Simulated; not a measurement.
# Band structure of BAs, by element

BAs, cubic, space group F4̄3m (No. 216), a = 4.777 Å. An LDA calculation by the program (a plane-wave cutoff of 420 eV and 14 × 14 × 14 k-points). The size of the dots shows how much of each state lies on each element, as shares of the weight projected on atoms.

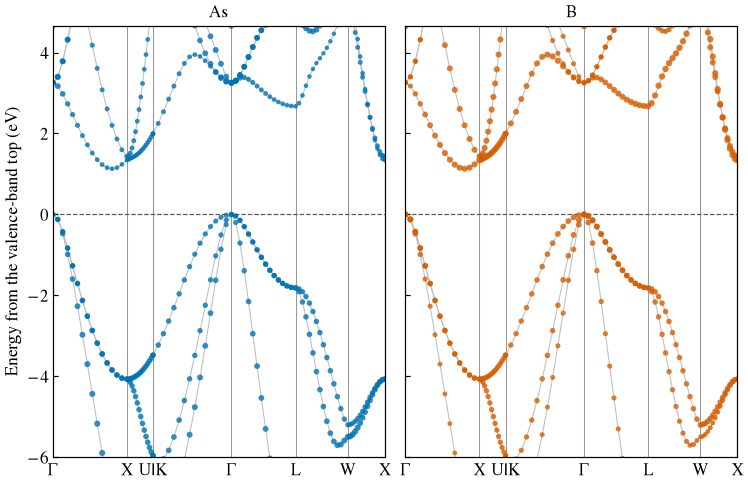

At the valence-band top, at Γ, 57 % of the weight lies on B and 43 % on As. At the conduction-band bottom, between X and Γ (about 20 % of the way from X), 63 % of the weight lies on B and 37 % on As. Along this path the valence-band top lies at Γ and the conduction-band bottom between X and Γ (about 20 % of the way from X). That makes an indirect gap of 1.13 eV. Vertical transitions start at 3.25 eV, at Γ. LDA as a rule gives too small a gap, so the measured one is probably larger. Spin–orbit coupling isn't included.

The run (SCF, bands and DOS, LDA, BAs, 2 atoms, k-mesh 14×14×14, cutoff 420 eV, dense mesh 24×24×24) took 4.1 s on 2 threads of Intel Xeon 6975P-C (Granite Rapids), shared host.
